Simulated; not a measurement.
# SiGe3C4: the cost of one run

Method: DFT PBE, scalar-relativistic, plane waves, PAW.

## (1) The system as given

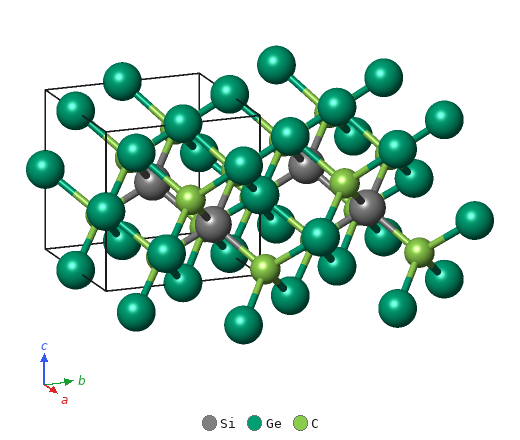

The starting structure, seen slightly off an axis (silicon grey, germanium teal, carbon green). 2×2×1 cells are drawn. Atoms on the faces are drawn again on the opposite ones.

Coordinates:

```cif
data_structure
_symmetry_space_group_name_H-M 'P 1'
_symmetry_Int_Tables_number 1
_cell_length_a 4.5490
_cell_length_b 4.5490
_cell_length_c 4.5490
_cell_angle_alpha 90.000
_cell_angle_beta 90.000
_cell_angle_gamma 90.000
_cell_volume 94.14
loop_
_atom_site_label
_atom_site_type_symbol
_atom_site_fract_x
_atom_site_fract_y
_atom_site_fract_z
_atom_site_occupancy
Si1 Si 0.50000 0.50000 0.50000 1
Ge1 Ge 0.00000 0.50000 0.00000 1
Ge2 Ge 0.00000 0.00000 0.50000 1
Ge3 Ge 0.50000 0.00000 0.00000 1
C1 C 0.25731 0.74269 0.74269 1
C2 C 0.25731 0.25731 0.25731 1
C3 C 0.74269 0.74269 0.25731 1
C4 C 0.74269 0.25731 0.74269 1
```

The cell was relaxed beforehand at this level, from a generated guess; it is a trial structure. At a tolerance of 0.02 Å it has space group P-43m (No. 215); it has 11.77 Å³/atom, an uncorrected energy of +0.29 eV/atom over the elements.

## (2) Electronic structure at the relaxed geometry

The input, input.yaml:

```yaml
crystal:
  lattice:
    - [4.5490235623, 0.0, 0.0]
    - [0.0, 4.5490235623, 0.0]
    - [0.0, 0.0, 4.5490235623]
  atoms:
    - { symbol: Si, position: [0.5, 0.5, 0.5] }
    - { symbol: Ge, position: [0.0, 0.5, 0.0] }
    - { symbol: Ge, position: [0.0, 0.0, 0.5] }
    - { symbol: Ge, position: [0.5, 0.0, 0.0] }
    - { symbol: C, position: [0.2573106117, 0.7426893883, 0.7426893883] }
    - { symbol: C, position: [0.2573106117, 0.2573106117, 0.2573106117] }
    - { symbol: C, position: [0.7426893883, 0.7426893883, 0.2573106117] }
    - { symbol: C, position: [0.7426893883, 0.2573106117, 0.7426893883] }
basis:
  ecutwfc: 420
kpoints:
  mp_grid: { grid: [6, 6, 6] }
  band_path:
    path:
      - [[0.0, 0.0, 0.0], [0.0, 0.5, 0.0], [0.5, 0.5, 0.0], [0.0, 0.0, 0.0], [0.5, 0.5, 0.5], [0.0, 0.5, 0.0]]
      - [[0.5, 0.5, 0.5], [0.5, 0.5, 0.0]]
    npoints: 14
hamiltonian:
  xc: pbe
scf:
  occupations: { method: gaussian, width: 0.02 }
  n_extra_bands: 20
output:
  forces: true
  stress: true
  eigenvalues: true
  populations: true
  dos: { projected: true, de: 0.02, nscf_kmesh: { grid: [9, 9, 9] } }
  bader: true
  write_density: true
  write_potential: true
  elf: true
  volumetric_format: npy
```

Started as:

```bash
$ dft run input.yaml --threads 1 --pin off --max-ram 2560MiB --backend cpu --events-out ev --progress --plain --runs-dir out
```

What time and memory should one allow on 1 thread of AMD EPYC 7R43 (Zen 3), shared host?

About 2 min, with a peak of 0.55 GiB.
